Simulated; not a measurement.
# InBNH$_{5}$SO: molecular dynamics (part 1 of 3)

InBNH$_{5}$SO, SMILES [NH2][In]([OH])[BH]S, computed with RKS BLYP-d4/def2-SVP.

The geometry comes from this level: PBE0-D4/def2-TZVP. Figures and captions count atoms from 1; the log counts them from 0 in places.

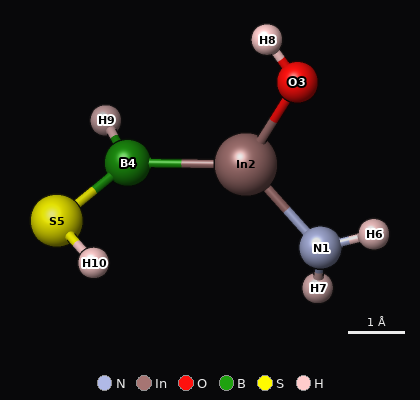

Fig. 1: The structure as given in the input (ball-and-stick view, seen at a tilt; atoms are numbered from 1 in the order of the input). Sticks mark near contacts.

**The input**
```yaml
crystal:
  periodic: [false, false, false]
  atoms:
    - {symbol: N, position_ang: [0.747782, 1.292954, 1.547985]}
    - {symbol: In, position_ang: [0.545776, 0.103889, -0.063389]}
    - {symbol: O, position_ang: [1.882506, 0.809478, -1.369977]}
    - {symbol: B, position_ang: [-0.946704, -1.498698, -0.488732]}
    - {symbol: S, position_ang: [-2.694991, -1.294743, -0.525424]}
    - {symbol: H, position_ang: [1.594683, 1.837701, 1.617334]}
    - {symbol: H, position_ang: [0.461409, 0.980030, 2.462237]}
    - {symbol: H, position_ang: [1.851858, 0.380685, -2.227054]}
    - {symbol: H, position_ang: [-0.615975, -2.620854, -0.729886]}
    - {symbol: H, position_ang: [-2.826354, 0.009569, -0.223094]}
basis:
  gaussian: {orbitals: def2-SVP}
hamiltonian: {xc: {name: BLYP}, dispersion: d4}
md: {timestep: 0.5 fs, n_steps: 50, ensemble: nvt_nose_hoover, temperature: 1000, initial_velocities: maxwell_boltzmann, seed: 875}
```

Launch command:
```bash
dft run in.yaml --threads 4 --pin off --events-out ev --progress --plain --max-ram 10444MiB
```

**Log**
```
Functional definition: BLYP
  name "BLYP"
  cite "Becke, Phys. Rev. A 38, 3098 (1988) doi:10.1103/PhysRevA.38.3098"
  cite "Lee, Yang & Parr, Phys. Rev. B 37, 785 (1988) doi:10.1103/PhysRevB.37.785"
  parameter beta = 0.0042
  parameter a = 0.04918
  parameter b = 0.132
  parameter c = 0.2533
  parameter d = 0.349
  exchange = b88_x(beta = beta)
  correlation = lyp_c(a = a, b = b, c = c, d = d)
1280 factors; their error is unknown
mean field evaluation 1: about -20275.0895 eV, gradient 9.7e1 eV
mean field evaluation 2: about -20060.3543 eV, gradient 2.4e2 eV
mean field evaluation 4: about -20293.9851 eV, gradient 2.0e1 eV
mean field evaluation 8: about -20295.1733 eV, gradient 1.1e0 eV
mean field evaluation 16: about -20295.1326 eV, gradient 3.5e-4 eV
mean field -20295.13261537 eV, -745.8323670797 hartree, gradient 3.7e-5 eV, S^2 0.000000; 0 other end points of the search recorded, 0 dependent functions left out
the calculation of the forces begins
reference -20295.13300430 eV, -745.8323813727 hartree; 31, 31 occupied and 80, 80 virtual orbitals, 1280 factors
md step     0: t =     0.00 fs  T =  1000.0 K  F+E_penalty+E_count = -20295.57349555 eV  E_kin = 1.034080 eV  conserved = -20294.53941556 eV  (29 SCF iters)
these checks for a lower state are left out or cut short: starts, cluster_reference, orbital_swaps, neighbouring_geometries, increment
1280 factors; their error is unknown
mean field -20295.12203516 eV, -745.8319782642 hartree, gradient 2.0e-5 eV, S^2 0.000000; 0 other end points of the search recorded, 0 dependent functions left out
the calculation of the forces begins
reference -20295.12242455 eV, -745.8319925743 hartree; 31, 31 occupied and 80, 80 virtual orbitals, 1280 factors
md step     1: t =     0.50 fs  T =   989.8 K  F+E_penalty+E_count = -20295.56274452 eV  E_kin = 1.023581 eV  conserved = -20294.53916312 eV  (32 SCF iters, 3 dispersion substeps)
[... from here on the SCF iterations and repeated set-up lines of each step are left out, up to the last step ...]
md step     2: t =     1.00 fs  T =   953.6 K  F+E_penalty+E_count = -20295.52431987 eV  E_kin = 0.986086 eV  conserved = -20294.53823437 eV  (32 SCF iters, 3 dispersion substeps)
md step     3: t =     1.50 fs  T =   904.8 K  F+E_penalty+E_count = -20295.47280886 eV  E_kin = 0.935627 eV  conserved = -20294.53718521 eV  (32 SCF iters, 3 dispersion substeps)
md step     4: t =     2.00 fs  T =   858.5 K  F+E_penalty+E_count = -20295.42443715 eV  E_kin = 0.887758 eV  conserved = -20294.53669004 eV  (32 SCF iters, 3 dispersion substeps)
md step     5: t =     2.50 fs  T =   822.2 K  F+E_penalty+E_count = -20295.38716067 eV  E_kin = 0.850253 eV  conserved = -20294.53693157 eV  (32 SCF iters, 3 dispersion substeps)
md step     6: t =     3.00 fs  T =   793.4 K  F+E_penalty+E_count = -20295.35786905 eV  E_kin = 0.820437 eV  conserved = -20294.53747597 eV  (33 SCF iters, 3 dispersion substeps)
md step     7: t =     3.50 fs  T =   764.7 K  F+E_penalty+E_count = -20295.32846491 eV  E_kin = 0.790754 eV  conserved = -20294.53778220 eV  (32 SCF iters, 3 dispersion substeps)
md step     8: t =     4.00 fs  T =   731.4 K  F+E_penalty+E_count = -20295.29384449 eV  E_kin = 0.756290 eV  conserved = -20294.53766141 eV  (32 SCF iters, 3 dispersion substeps)
md step     9: t =     4.50 fs  T =   694.3 K  F+E_penalty+E_count = -20295.25508966 eV  E_kin = 0.717972 eV  conserved = -20294.53726775 eV  (31 SCF iters, 3 dispersion substeps)
md step    10: t =     5.00 fs  T =   658.5 K  F+E_penalty+E_count = -20295.21755264 eV  E_kin = 0.680905 eV  conserved = -20294.53684944 eV  (31 SCF iters, 3 dispersion substeps)
md step    11: t =     5.50 fs  T =   629.5 K  F+E_penalty+E_count = -20295.18724784 eV  E_kin = 0.650941 eV  conserved = -20294.53656982 eV  (32 SCF iters, 3 dispersion substeps)
md step    12: t =     6.00 fs  T =   611.3 K  F+E_penalty+E_count = -20295.16828231 eV  E_kin = 0.632142 eV  conserved = -20294.53647460 eV  (32 SCF iters, 3 dispersion substeps)
md step    13: t =     6.50 fs  T =   605.2 K  F+E_penalty+E_count = -20295.16199706 eV  E_kin = 0.625871 eV  conserved = -20294.53654150 eV  (32 SCF iters, 3 dispersion substeps)
md step    14: t =     7.00 fs  T =   610.2 K  F+E_penalty+E_count = -20295.16718431 eV  E_kin = 0.630950 eV  conserved = -20294.53674349 eV  (32 SCF iters, 3 dispersion substeps)
md step    15: t =     7.50 fs  T =   622.8 K  F+E_penalty+E_count = -20295.18046281 eV  E_kin = 0.643996 eV  conserved = -20294.53708394 eV  (32 SCF iters, 3 dispersion substeps)
md step    16: t =     8.00 fs  T =   637.8 K  F+E_penalty+E_count = -20295.19632241 eV  E_kin = 0.659489 eV  conserved = -20294.53757292 eV  (32 SCF iters, 3 dispersion substeps)
md step    17: t =     8.50 fs  T =   647.8 K  F+E_penalty+E_count = -20295.20718661 eV  E_kin = 0.669910 eV  conserved = -20294.53815279 eV  (32 SCF iters, 3 dispersion substeps)
md step    18: t =     9.00 fs  T =   645.0 K  F+E_penalty+E_count = -20295.20457447 eV  E_kin = 0.666982 eV  conserved = -20294.53861806 eV  (31 SCF iters, 3 dispersion substeps)
md step    19: t =     9.50 fs  T =   623.7 K  F+E_penalty+E_count = -20295.18242250 eV  E_kin = 0.644981 eV  conserved = -20294.53862546 eV  (32 SCF iters, 3 dispersion substeps)
md step    20: t =    10.00 fs  T =   585.7 K  F+E_penalty+E_count = -20295.14218107 eV  E_kin = 0.605632 eV  conserved = -20294.53789636 eV  (31 SCF iters, 3 dispersion substeps)
md step    21: t =    10.50 fs  T =   542.9 K  F+E_penalty+E_count = -20295.09650124 eV  E_kin = 0.561439 eV  conserved = -20294.53657378 eV  (32 SCF iters, 3 dispersion substeps)
md step    22: t =    11.00 fs  T =   515.2 K  F+E_penalty+E_count = -20295.06643540 eV  E_kin = 0.532729 eV  conserved = -20294.53538437 eV  (32 SCF iters, 3 dispersion substeps)
md step    23: t =    11.50 fs  T =   519.3 K  F+E_penalty+E_count = -20295.07036077 eV  E_kin = 0.537032 eV  conserved = -20294.53518207 eV  (32 SCF iters, 3 dispersion substeps)
md step    24: t =    12.00 fs  T =   558.4 K  F+E_penalty+E_count = -20295.11151667 eV  E_kin = 0.577415 eV  conserved = -20294.53615167 eV  (33 SCF iters, 3 dispersion substeps)
md step    25: t =    12.50 fs  T =   618.8 K  F+E_penalty+E_count = -20295.17528540 eV  E_kin = 0.639936 eV  conserved = -20294.53762831 eV  (31 SCF iters, 3 dispersion substeps)
md step    26: t =    13.00 fs  T =   679.4 K  F+E_penalty+E_count = -20295.23872406 eV  E_kin = 0.702503 eV  conserved = -20294.53876409 eV  (32 SCF iters, 3 dispersion substeps)
md step    27: t =    13.50 fs  T =   722.3 K  F+E_penalty+E_count = -20295.28319971 eV  E_kin = 0.746872 eV  conserved = -20294.53916867 eV  (33 SCF iters, 3 dispersion substeps)
md step    28: t =    14.00 fs  T =   739.8 K  F+E_penalty+E_count = -20295.30081474 eV  E_kin = 0.765031 eV  conserved = -20294.53894621 eV  (32 SCF iters, 3 dispersion substeps)
md step    29: t =    14.50 fs  T =   733.6 K  F+E_penalty+E_count = -20295.29347939 eV  E_kin = 0.758582 eV  conserved = -20294.53839381 eV  (32 SCF iters, 3 dispersion substeps)
md step    30: t =    15.00 fs  T =   710.6 K  F+E_penalty+E_count = -20295.26870573 eV  E_kin = 0.734779 eV  conserved = -20294.53776025 eV  (33 SCF iters, 3 dispersion substeps)
md step    31: t =    15.50 fs  T =   679.6 K  F+E_penalty+E_count = -20295.23576237 eV  E_kin = 0.702752 eV  conserved = -20294.53717924 eV  (32 SCF iters, 3 dispersion substeps)
md step    32: t =    16.00 fs  T =   649.1 K  F+E_penalty+E_count = -20295.20341394 eV  E_kin = 0.671208 eV  conserved = -20294.53670699 eV  (32 SCF iters, 3 dispersion substeps)
md step    33: t =    16.50 fs  T =   625.9 K  F+E_penalty+E_count = -20295.17882771 eV  E_kin = 0.647273 eV  conserved = -20294.53638667 eV  (32 SCF iters, 3 dispersion substeps)
md step    34: t =    17.00 fs  T =   614.7 K  F+E_penalty+E_count = -20295.16675607 eV  E_kin = 0.635633 eV  conserved = -20294.53628814 eV  (32 SCF iters, 3 dispersion substeps)
md step    35: t =    17.50 fs  T =   616.4 K  F+E_penalty+E_count = -20295.16843954 eV  E_kin = 0.637455 eV  conserved = -20294.53649366 eV  (32 SCF iters, 3 dispersion substeps)
md step    36: t =    18.00 fs  T =   627.9 K  F+E_penalty+E_count = -20295.18047585 eV  E_kin = 0.649323 eV  conserved = -20294.53702191 eV  (33 SCF iters, 3 dispersion substeps)
md step    37: t =    18.50 fs  T =   641.5 K  F+E_penalty+E_count = -20295.19479655 eV  E_kin = 0.663322 eV  conserved = -20294.53772361 eV  (32 SCF iters, 3 dispersion substeps)
md step    38: t =    19.00 fs  T =   647.5 K  F+E_penalty+E_count = -20295.20121016 eV  E_kin = 0.669613 eV  conserved = -20294.53824402 eV  (34 SCF iters, 3 dispersion substeps)
md step    39: t =    19.50 fs  T =   639.9 K  F+E_penalty+E_count = -20295.19280916 eV  E_kin = 0.661680 eV  conserved = -20294.53818568 eV  (32 SCF iters, 3 dispersion substeps)
md step    40: t =    20.00 fs  T =   620.5 K  F+E_penalty+E_count = -20295.17160597 eV  E_kin = 0.641600 eV  conserved = -20294.53747594 eV  (32 SCF iters, 3 dispersion substeps)
md step    41: t =    20.50 fs  T =   599.9 K  F+E_penalty+E_count = -20295.14906016 eV  E_kin = 0.620312 eV  conserved = -20294.53663064 eV  (33 SCF iters, 3 dispersion substeps)
md step    42: t =    21.00 fs  T =   589.9 K  F+E_penalty+E_count = -20295.13814372 eV  E_kin = 0.610002 eV  conserved = -20294.53643810 eV  (33 SCF iters, 3 dispersion substeps)
md step    43: t =    21.50 fs  T =   593.3 K  F+E_penalty+E_count = -20295.14192490 eV  E_kin = 0.613481 eV  conserved = -20294.53716575 eV  (33 SCF iters, 3 dispersion substeps)
md step    44: t =    22.00 fs  T =   600.2 K  F+E_penalty+E_count = -20295.14975186 eV  E_kin = 0.620670 eV  conserved = -20294.53824628 eV  (33 SCF iters, 3 dispersion substeps)
md step    45: t =    22.50 fs  T =   595.8 K  F+E_penalty+E_count = -20295.14534673 eV  E_kin = 0.616100 eV  conserved = -20294.53886716 eV  (33 SCF iters, 3 dispersion substeps)
md step    46: t =    23.00 fs  T =   570.7 K  F+E_penalty+E_count = -20295.11874768 eV  E_kin = 0.590159 eV  conserved = -20294.53866600 eV  (33 SCF iters, 3 dispersion substeps)
md step    47: t =    23.50 fs  T =   526.8 K  F+E_penalty+E_count = -20295.07210668 eV  E_kin = 0.544786 eV  conserved = -20294.53784112 eV  (33 SCF iters, 3 dispersion substeps)
md step    48: t =    24.00 fs  T =   475.1 K  F+E_penalty+E_count = -20295.01720049 eV  E_kin = 0.491285 eV  conserved = -20294.53685389 eV  (33 SCF iters, 3 dispersion substeps)
md step    49: t =    24.50 fs  T =   429.2 K  F+E_penalty+E_count = -20294.96867374 eV  E_kin = 0.443879 eV  conserved = -20294.53612222 eV  (33 SCF iters, 3 dispersion substeps)
these checks for a lower state are left out or cut short: starts, cluster_reference, orbital_swaps, neighbouring_geometries, increment
1280 factors; their error is unknown
mean field -20294.50350129 eV, -745.8092475639 hartree, gradient 1.8e-5 eV, S^2 0.000000; 0 other end points of the search recorded, 0 dependent functions left out
the calculation of the forces begins
reference -20294.50389534 eV, -745.8092620451 hartree; 31, 31 occupied and 80, 80 virtual orbitals, 1280 factors
1280 factors; their error is unknown
mean field evaluation 416: about -20294.5035 eV, gradient 1.8e-5 eV
mean field -20294.50350129 eV, -745.8092475639 hartree, gradient 1.8e-5 eV, S^2 0.000000; 1 other end points of the search recorded, 0 dependent functions left out
the calculation of the forces begins
reference -20294.50389534 eV, -745.8092620451 hartree; 31, 31 occupied and 80, 80 virtual orbitals, 1280 factors
md step    50: t =    25.00 fs  T =   399.9 K  F+E_penalty+E_count = -20294.93765739 eV  E_kin = 0.413504 eV  conserved = -20294.53584973 eV  (32 SCF iters, 3 dispersion substeps)
```

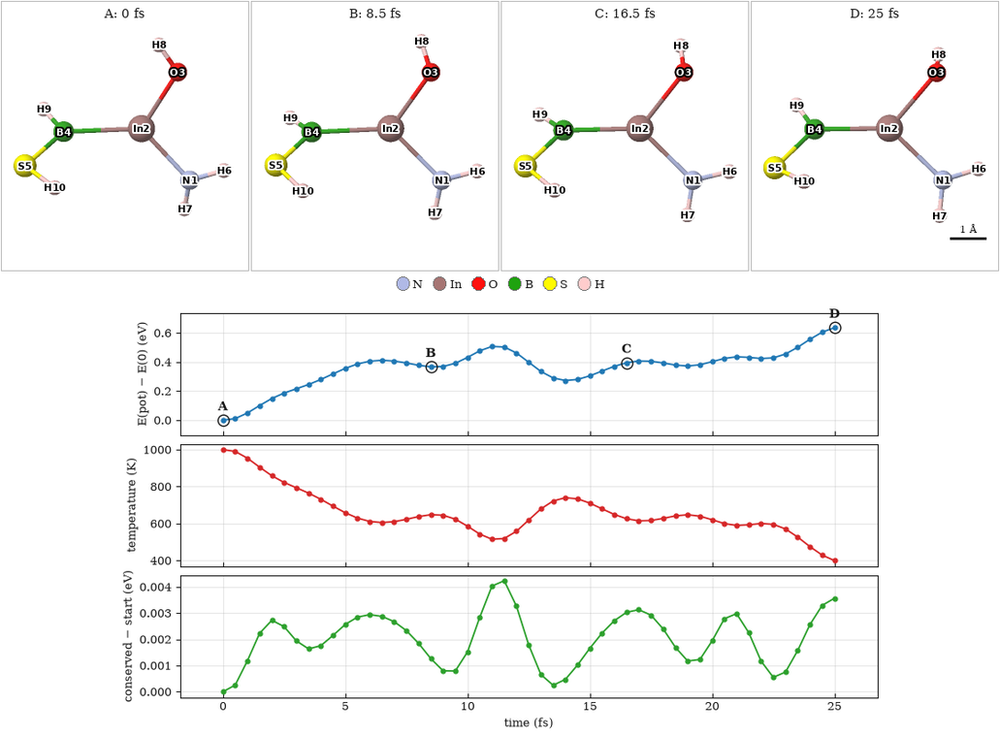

Fig. 2: Frames of the molecular dynamics (ball-and-stick, seen on its broad side) above the curves, on which the letters mark them. The trajectory kept here has 51 frames over 25 fs. The temperature starts at 1000 K, ranges from 400 to 1000 K and averages 613 K over the second half. The potential energy ends 0.636 eV above its first value. The conserved quantity stays within 0.0042 eV. After an unweighted best fit of the last frame on the first, the root-mean-square displacement is 0.37 Å, and H8 has moved furthest (0.79 Å).

```
Total energy: -20294.93805145 eV, -745.8252169876 hartree
Atom 0 at     0.842246     1.330815     1.572278 Å, force     1.854817     0.196906    -0.666985 eV/Å
Atom 1 at     0.504477     0.075095    -0.102122 Å, force     1.779907     1.925585     0.464168 eV/Å
Atom 2 at     2.040737     0.985471    -1.299277 Å, force    -0.424572    -1.013175     0.614084 eV/Å
Atom 3 at    -0.853490    -1.555760    -0.499154 Å, force    -2.449739     0.566851    -0.126151 eV/Å
Atom 4 at    -2.734078    -1.285552    -0.452939 Å, force     1.678099    -2.814427    -0.416472 eV/Å
Atom 5 at     1.848358     1.727301     1.728736 Å, force    -2.216015    -0.734862    -0.390352 eV/Å
Atom 6 at     0.242373     1.486427     2.377545 Å, force    -0.081830    -0.064950     0.396148 eV/Å
Atom 7 at     2.744597     0.288071    -1.287171 Å, force    -0.178874     0.339570    -0.235294 eV/Å
Atom 8 at    -0.469485    -2.631439    -0.800967 Å, force     0.006619    -0.685314     0.016599 eV/Å
Atom 9 at    -2.776584    -0.003220    -0.359977 Å, force     0.031588     2.283815     0.344256 eV/Å
Dipole moment:    -0.322630    -0.348068     0.330786 e Å
```

**Trajectory as extended XYZ (Å, eV, eV/Å), 51 frames, from step=0 to step=50**
```
10
Properties=species:S:1:pos:R:3:forces:R:3 step=0 time_fs=0.0 energy=-20295.57350 temperature=1000.0
N     0.7478    1.2930    1.5480   -0.2945   0.3282  -0.0800
In    0.5458    0.1039   -0.0634   -0.5000  -0.7196  -0.0753
O     1.8825    0.8095   -1.3700    0.6635   0.7843   0.2201
B    -0.9467   -1.4987   -0.4887    0.1909   0.1021   0.0674
S    -2.6950   -1.2947   -0.5254   -0.4951  -0.4836  -0.1304
H     1.5947    1.8377    1.6173    0.5977   0.4039   0.0758
H     0.4614    0.9800    2.4622   -0.2005  -0.2047   0.6768
H     1.8519    0.3807   -2.2271   -0.0295  -0.4024  -0.7873
H    -0.6160   -2.6209   -0.7299    0.1337  -0.3614  -0.0879
H    -2.8264    0.0096   -0.2231   -0.0663   0.5532   0.1206
10
Properties=species:S:1:pos:R:3:forces:R:3 step=1 time_fs=0.5 energy=-20295.56274 temperature=989.8
N     0.7523    1.2950    1.5484   -1.2136  -0.3481   0.1907
In    0.5447    0.1032   -0.0642   -0.4747  -0.6932  -0.0763
O     1.8847    0.8133   -1.3677    0.6313   0.7481   0.1659
B    -0.9546   -1.4970   -0.4912    0.5079  -0.0663   0.0969
S    -2.6912   -1.2956   -0.5243   -0.8205   0.0594  -0.0044
H     1.5847    1.8269    1.6194    1.3758   0.8998   0.1509
H     0.4473    0.9878    2.4690   -0.0715  -0.0670   0.2720
H     1.8848    0.3728   -2.2213   -0.0267  -0.3789  -0.6890
H    -0.6275   -2.6313   -0.7154    0.1037  -0.1977  -0.0865
H    -2.8346    0.0275   -0.2104   -0.0117   0.0438  -0.0202
10
Properties=species:S:1:pos:R:3:forces:R:3 step=2 time_fs=1.0 energy=-20295.52432 temperature=953.6
N     0.7565    1.2969    1.5488   -2.0551  -0.9481   0.4679
In    0.5437    0.1026   -0.0650   -0.4465  -0.6679  -0.0773
O     1.8870    0.8172   -1.3655    0.6100   0.6370  -0.0281
B    -0.9624   -1.4954   -0.4937    0.8366  -0.2473   0.1273
S    -2.6875   -1.2965   -0.5232   -1.1567   0.5444   0.1134
H     1.5780    1.8183    1.6219    2.0539   1.3231   0.2262
H     0.4330    0.9955    2.4765    0.0782   0.0679  -0.1374
H     1.9178    0.3640   -2.2173   -0.0351  -0.2797  -0.4524
H    -0.6389   -2.6422   -0.7011    0.0716  -0.0225  -0.0876
H    -2.8429    0.0455   -0.1978    0.0430  -0.4068  -0.1519
10
Properties=species:S:1:pos:R:3:forces:R:3 step=3 time_fs=1.5 energy=-20295.47281 temperature=904.8
N     0.7604    1.2987    1.5493   -2.6436  -1.3578   0.7191
In    0.5426    0.1019   -0.0658   -0.4149  -0.6435  -0.0788
O     1.8893    0.8212   -1.3632    0.6102   0.4689  -0.3153
B    -0.9700   -1.4938   -0.4961    1.1711  -0.4294   0.1599
S    -2.6839   -1.2973   -0.5220   -1.4984   0.9552   0.2182
H     1.5762    1.8129    1.6248    2.4751   1.5758   0.2855
H     0.4188    1.0033    2.4836    0.2302   0.1843  -0.5025
H     1.9506    0.3545   -2.2143   -0.0657  -0.1230  -0.1238
H    -0.6500   -2.6532   -0.6870    0.0412   0.1525  -0.0931
H    -2.8511    0.0625   -0.1855    0.0948  -0.7830  -0.2692
10
Properties=species:S:1:pos:R:3:forces:R:3 step=4 time_fs=2.0 energy=-20295.42444 temperature=858.5
N     0.7639    1.3003    1.5499   -2.8455  -1.4978   0.9280
In    0.5415    0.1012   -0.0666   -0.3793  -0.6193  -0.0809
O     1.8918    0.8253   -1.3610    0.6346   0.2699  -0.6388
B    -0.9774   -1.4923   -0.4985    1.5056  -0.6024   0.1955
S    -2.6804   -1.2981   -0.5209   -1.8411   1.2881   0.3077
H     1.5804    1.8112    1.6285    2.5216   1.5878   0.3131
H     0.4053    1.0115    2.4895    0.3684   0.2729  -0.7910
H     1.9833    0.3447   -2.2116   -0.1214   0.0647   0.2400
H    -0.6610   -2.6638   -0.6731    0.0154   0.3172  -0.1041
H    -2.8591    0.0777   -0.1739    0.1417  -1.0811  -0.3696
```

Cost: the run behind this (10 atoms in its input) took 55 s on 4 threads of AMD EPYC 7R13. The host was shared with other jobs. The program was a development build.
